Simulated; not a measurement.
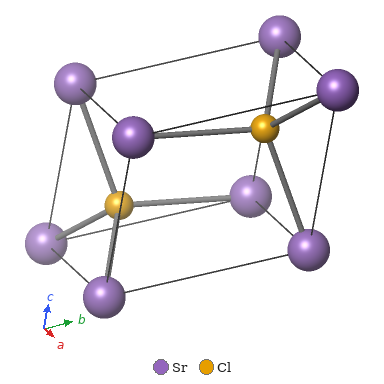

System: SrCl₂, space group Fm-3m (No. 225). The picture shows the cell.

Starting cell:
```xyz
3
Lattice="0.0000 3.4855 3.4855 3.4855 0.0000 3.4855 3.4855 3.4855 0.0000" Properties=species:S:1:pos:R:3 pbc="T T T"
Sr    0.0000    0.0000    0.0000
Cl    1.7428    1.7428    1.7428
Cl    5.2283    5.2283    5.2283
```

Computed with an electronic-structure code: biaxial strain in the xy plane and strain along z of a crystal, fractional coordinates fixed, by plane-wave density functional theory with PAW datasets, free energies less that of the undisturbed cell. Level: PBE, no spin polarisation.

- wave cutoff: 420 eV
- k mesh: 6×6×6
- occupations: Gaussian
- smearing width: 0.05 eV
- k shift: (0, 0, 0) (mesh steps)
- start: as given

What does the calculation give for the map of the energy change over strain zz and strain xx = yy? The grid: strain zz −0.08, −0.04, 0, 0.04, 0.08 ; strain xx = yy −0.08, −0.04, 0, 0.04, 0.08.

At the origin the energy is lower than all eight neighbouring grid points, so a minimum lies at or close to the given structure. The energy change is least, 0 meV/atom, at strain zz of 0 and strain xx = yy of 0, and largest, 300 meV/atom, at strain zz of −0.08 and strain xx = yy of −0.08. Near the origin the softest direction lies along strain zz, turned by about 18° so that strain xx = yy takes the opposite sign; the curvature across the valley is 3.3 times that along it.

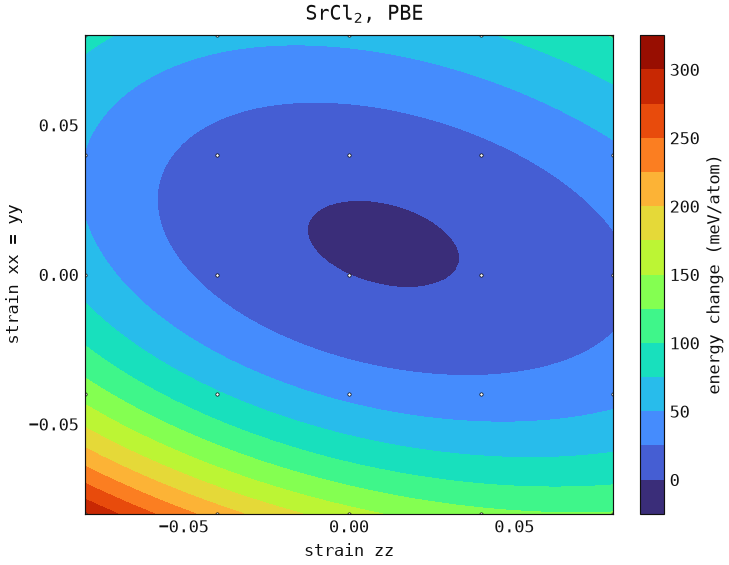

Note: reference crystal is not relaxed.

Cost: 25 of the runs behind this (PBE single point; inputs of 3 atoms) took 1.1 to 2.9 s of wall time each (median 2.4 s), on one thread of Arm Neoverse V2 or Intel Xeon 6975P-C (Granite Rapids). Launch command: `dft run input.yaml --threads 1 --pin off --max-ram 2560MiB --backend cpu --events-out ev --progress --plain --runs-dir out`. The hosts were shared, and the program was a development build.
